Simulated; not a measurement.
# BF+ (doublet): correlated methods under varied settings

What do other methods and options give for BF+ (doublet) at this geometry, and how long do they take?

Method: the settings change from run to run; program: unnamed code, Gaussian basis.

12 further runs of the same task are left out: 2 for a known fault of the program, 3 that didn't finish, 7 set aside as unsound or not needed.

**1. The system**

The geometry is a PBE0/def2-TZVP stationary point (not a proven minimum) of the parent state, kept for this charge and spin.

2 atoms, charge 1, spin multiplicity 2.

Atoms are counted from 1 here; the program's logs count them from 0.

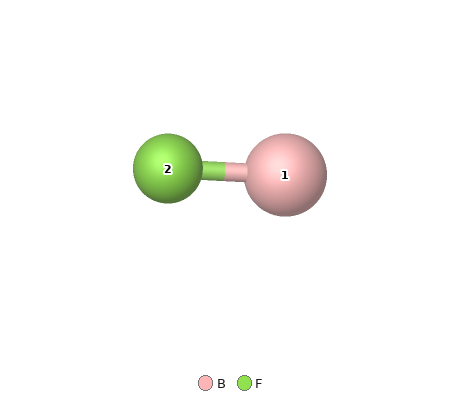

The structure; boron pink, fluorine green; atoms are numbered from 1 in the order of the file.

**2. CCSDT on ROHF/6-31G***

in.yaml

```yaml
crystal:
  periodic: [false, false, false]
  atoms:
    - {symbol: B, position_ang: [0.000000, 0.000000, 0.000000]}
    - {symbol: F, position_ang: [0.000000, 0.000000, 1.263100]}
basis:
  gaussian: {orbitals: "6-31G*"}
total_charge: 1
magnetization: {spin_polarized: false, initial_magnetization: 1}
correlation: {method: ccsdt, electrons: all}
scf: {omitted_lower_state_checks: [cluster_reference]}
```

On the command line:

```
$ dft run in.yaml --threads 1 --pin off --events-out ev --progress --plain --max-ram 2393MiB
```

Output, cut to the lines that bear on the results:

```text
Functional definition: HF
  name "HF"
  cite "Fock, Z. Phys. 61, 126 (1930) doi:10.1007/BF01340294"
  parent pbe
[...]
461 factors; integrals over basis functions are off by at most 1.6e-7 eV
[...]
mean field -3367.23669088 eV, -123.7436659948 hartree, gradient 1.6e-6 eV, S^2 0.750000; 3 other end points of the search recorded, 0 dependent functions left out
reference -3367.23669088 eV, -123.7436659948 hartree; 7, 6 occupied and 23, 24 virtual orbitals, 461 factors
second order -5.87819474 eV of doubles, -0.01009447 eV of singles
cycle   1  -5.70923789 eV  change    1.8e-1 eV  update   9.6e-2
[...]
cycle  15  -6.15593643 eV  change    7.5e-7 eV  update   1.4e-6
Total energy: -3373.39262731 eV, -123.9698924858 hartree
Checks for a lower state left out: cluster_reference
```

Run time: 4 s. Hardware: 1 thread of Arm Neoverse V2, shared host.

From the report: correlation -6.1559 eV; T1 0.021; largest double amplitude 0.05.

**3. BCCD(T) on ROHF/6-31G***

Edit in.yaml of step 2 so:

```diff
@@ -9,3 +9,2 @@
 magnetization: {spin_polarized: false, initial_magnetization: 1}
-correlation: {method: ccsdt, electrons: all}
-scf: {omitted_lower_state_checks: [cluster_reference]}
+correlation: {method: bccd_t, electrons: all}
```

The command is unchanged.

Output, cut to the lines that bear on the results:

```text
Functional definition: HF
  name "HF"
  cite "Fock, Z. Phys. 61, 126 (1930) doi:10.1007/BF01340294"
  parent pbe
[...]
268 factors; integrals over basis functions are off by at most 5.9e-4 eV
[...]
mean field -3367.23665011 eV, -123.7436644966 hartree, gradient 1.3e-6 eV, S^2 0.750000; 3 other end points of the search recorded, 0 dependent functions left out
[...]
reference -3367.23665011 eV, -123.7436644966 hartree; 7, 6 occupied and 23, 24 virtual orbitals, 268 factors
second order -5.87814447 eV of doubles, -0.01009416 eV of singles
cycle   1  -5.67837206 eV  change    2.1e-1 eV  update   8.8e-2
[...]
cycle  10  -5.92623172 eV  change   -3.5e-6 eV  update   1.0e-5
perturbative correction -0.21715428 eV, -0.0079802724 hartree
Total energy: -3373.38003610 eV, -123.9694297677 hartree
```

Run time: 0.81 s. Hardware: 1 thread of Arm Neoverse V2, shared host.

From the report: correlation -6.1434 eV; largest double amplitude 0.04.

**4. MRCISD+Q(relaxed)(3,5)/6-31G**

in.yaml

```yaml
crystal:
  periodic: [false, false, false]
  atoms:
    - {symbol: B, position_ang: [0.000000, 0.000000, 0.000000]}
    - {symbol: F, position_ang: [0.000000, 0.000000, 1.263100]}
basis:
  gaussian: {orbitals: 6-31G}
total_charge: 1
magnetization: {spin_polarized: false, initial_magnetization: 1}
correlation: {method: fic_mrcisd_q_relaxed, electrons: outside_noble_gas, active_space: {window: {electrons: 3, orbitals: 5}}}
scf: {lower_state_search: off}
```

Launched as before.

Output, cut to the lines that bear on the results:

```text
Functional definition: HF
  name "HF"
  cite "Fock, Z. Phys. 61, 126 (1930) doi:10.1007/BF01340294"
  parent pbe
[...]
201 factors; integrals over basis functions are off by at most 1.2e-4 eV
[...]
mean field -3365.71693618 eV, -123.6878160396 hartree, gradient 2.0e-6 eV, S^2 0.750000; 0 other end points of the search recorded, 0 dependent functions left out
reference -3365.71693618 eV, -123.6878160396 hartree; 7, 6 occupied and 11, 12 virtual orbitals, 201 factors
state -3366.26545451 eV, -123.7079737167 hartree
contracted CI cycle   1: correlation 0.00000000 eV, 0.0000000000 hartree, residual 2.00e1 eV
contracted CI cycle   2: correlation -3.37764828 eV, -0.1241262847 hartree, residual 3.93e0 eV
contracted CI cycle   3: correlation -3.60861404 eV, -0.1326141198 hartree, residual 1.70e0 eV
contracted CI cycle   4: correlation -3.65543436 eV, -0.1343347352 hartree, residual 7.30e-1 eV
contracted CI cycle   5: correlation -3.66216916 eV, -0.1345822342 hartree, residual 2.95e-1 eV
contracted CI cycle   6: correlation -3.66336116 eV, -0.1346260396 hartree, residual 1.11e-1 eV
contracted CI cycle   7: correlation -3.66353936 eV, -0.1346325883 hartree, residual 4.92e-2 eV
contracted CI cycle   8: correlation -3.66358362 eV, -0.1346342148 hartree, residual 2.65e-2 eV
contracted CI cycle   9: correlation -3.66359447 eV, -0.1346346134 hartree, residual 1.34e-2 eV
contracted CI cycle  10: correlation -3.66359716 eV, -0.1346347123 hartree, residual 5.57e-3 eV
contracted CI cycle  11: correlation -3.66359764 eV, -0.1346347299 hartree, residual 2.42e-3 eV
contracted CI cycle  12: correlation -3.66359773 eV, -0.1346347332 hartree, residual 1.10e-3 eV
state -3366.26545451 eV, -123.7079737167 hartree; corrected -3370.11527221 eV, -123.8494519076 hartree
Total energy: -3370.11527221 eV, -123.8494519076 hartree
Checks for a lower state left out: stability, starts, cluster_reference, orbital_swaps, neighbouring_geometries, increment
```

Wall time 0.43 s (1 thread of Arm Neoverse V2, shared host).

From the report: 50 determinants; active occupations 1.98, 1.00, 0.02, 0.00, 0.00.

**5. HF/def2-mTZVP**

in.yaml

```yaml
crystal:
  periodic: [false, false, false]
  atoms:
    - {symbol: B, position_ang: [0.000000, 0.000000, 0.000000]}
    - {symbol: F, position_ang: [0.000000, 0.000000, 1.263100]}
basis:
  gaussian: {orbitals: def2-mTZVP}
total_charge: 1
magnetization: {spin_polarized: false, initial_magnetization: 1}
hamiltonian: {xc: hf}
output: {forces: true, orbitals: {seedname: orbitals}}
```

Same command.

Output:

```text
Functional definition: HF
  name "HF"
  cite "Fock, Z. Phys. 61, 126 (1930) doi:10.1007/BF01340294"
  parent pbe
  exchange = exact_x
  correlation = 0
321 factors; integrals over basis functions are off by at most 1.4e-3 eV
mean field evaluation 1: about -3360.4507 eV, gradient 7.0e1 eV
mean field evaluation 2: about -3360.4532 eV, gradient 7.0e1 eV
mean field evaluation 4: about -3368.4347 eV, gradient 3.9e0 eV
mean field evaluation 8: about -3368.5200 eV, gradient 1.1e-1 eV
mean field evaluation 16: about -3361.6888 eV, gradient 1.7e0 eV
mean field -3368.52004603 eV, -123.7908284268 hartree, gradient 1.6e-5 eV, S^2 0.750000; 0 other end points of the search recorded, 0 dependent functions left out
the calculation of the forces begins
reference -3368.52004603 eV, -123.7908284268 hartree; 7, 6 occupied and 31, 32 virtual orbitals, 321 factors
Total energy: -3368.52004603 eV, -123.7908284268 hartree
Atom 0 at     0.000000     0.000000     0.000000 Å, force    -0.000000     0.000000     4.279593 eV/Å
Atom 1 at     0.000000     0.000000     1.263100 Å, force     0.000000    -0.000000    -4.279593 eV/Å
Dipole moment:    -0.000000    -0.000000    -0.883678 e Å
```

It took 0.18 s on 1 thread of Arm Neoverse V2, shared host.

**6. CCSDTQ on UHF/STO-3G**

in.yaml

```yaml
crystal:
  periodic: [false, false, false]
  atoms:
    - {symbol: B, position_ang: [0.000000, 0.000000, 0.000000]}
    - {symbol: F, position_ang: [0.000000, 0.000000, 1.263100]}
basis:
  gaussian: {orbitals: STO-3G, fitting: {mean_field: def2-universal-jkfit}}
total_charge: 1
magnetization: {spin_polarized: true, initial_magnetization: 1}
correlation: {method: ccsdtq, electrons: all}
```

Launched as before.

Output, cut to the lines that bear on the results:

```text
Functional definition: HF
  name "HF"
  cite "Fock, Z. Phys. 61, 126 (1930) doi:10.1007/BF01340294"
  parent pbe
[...]
152 factors; integrals over basis functions are off by at most 5.8e-3 eV
[...]
mean field -3322.34798043 eV, -122.0940363124 hartree, gradient 5.8e-7 eV, S^2 0.764207; 3 other end points of the search recorded, 0 dependent functions left out
reference -3322.34798043 eV, -122.0940363124 hartree; 7, 6 occupied and 3, 4 virtual orbitals, 152 factors
second order -1.80803254 eV of doubles, -0.00000000 eV of singles
cycle   1  -1.68407526 eV  change    1.2e-1 eV  update   1.3e-1
[...]
cycle  19  -2.27780649 eV  change   -9.0e-7 eV  update   4.1e-7
Total energy: -3324.62578692 eV, -122.1777441569 hartree
```

It took 26 s on 1 thread of Arm Neoverse V2, shared host; peak memory 0.39 GiB.

From the report: ⟨S²⟩ of the determinant 0.764 (pure doublet: 0.75); correlation -2.2778 eV; T1 0.023; largest double amplitude 0.08.

**7. All runs side by side**

| level | correlated | functions | energy (eV) | time |
| --- | --- | --- | --- | --- |
| CCSDT on ROHF/6-31G* | all | 30 | -3373.3926 | 4 s |
| BCCD(T) on ROHF/6-31G* | all | 30 | -3373.3800 | 0.81 s |
| MRCISD+Q(relaxed)(3,5)/6-31G | outside noble gas | 18 | -3370.1153 | 0.43 s |
| HF/def2-mTZVP |  | 38 | -3368.5200 | 0.18 s |
| CCSDTQ on UHF/STO-3G | all | 10 | -3324.6258 | 26 s |

**8. Results**

| quantity | value |
| --- | --- |
| runs | 5 |
| quickest | HF/def2-mTZVP, 0.18 s |
| slowest | CCSDTQ on UHF/STO-3G, 26 s |

Total energies in different bases, with other cores or another treatment of relativity can't be set against each other. CCSDTQ on UHF/STO-3G took 142 times as long as HF/def2-mTZVP; the jobs differ in more than the method.
